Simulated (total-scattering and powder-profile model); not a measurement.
# Reading crystallite size from peak widths: Ba₆Ga₅N

Ba₆Ga₅N, trigonal, space group R3̄c (No. 167), with a = 7.962 Å and c = 42.059 Å (computed by DFT). The lines were simulated for Cu Kα₁ radiation with everything equal but the crystallites: large ones, ones of 12 nm and 8 nm, and ones with a microstrain of 0.2 %. The left panel shows the shape that the simulation gives one line, without its neighbours; the right one shows the widths of all lines.

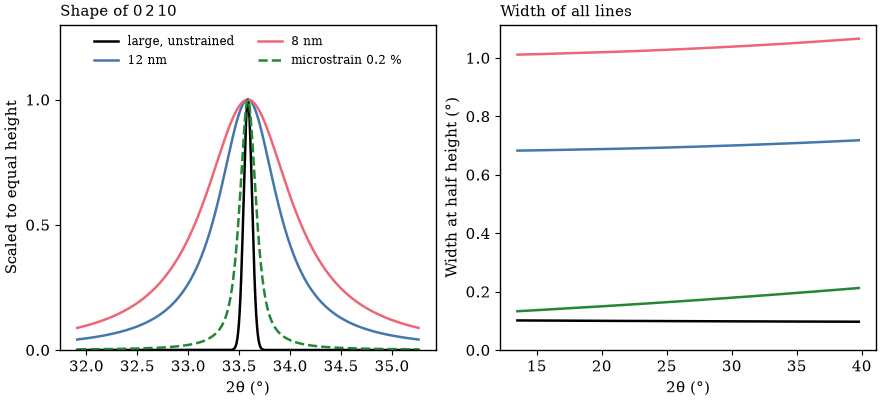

(0 2 10) at 33.6° is 0.098° wide for large, unstrained crystallites, which is the instrument's share, and 1.047° for crystallites of 8 nm. Scherrer's formula D = 0.9λ/(β cos θ), with the difference of 0.950° as β, gives 8.7 nm against the 8 nm put in; the two widths don't simply add, since the instrument's part is Gaussian and that of the size Lorentzian. Microstrain, a spread of the lattice constants, broadens lines by 4ε tan θ and so acts most at high angles (0.133° to 0.212° wide over this range at 0.2 %), while the size broadens them by 1/cos θ, nearly evenly at low angles. That difference tells the two apart. The structure is taken as given: this run doesn't tell whether it is the form that the compound takes at room conditions.
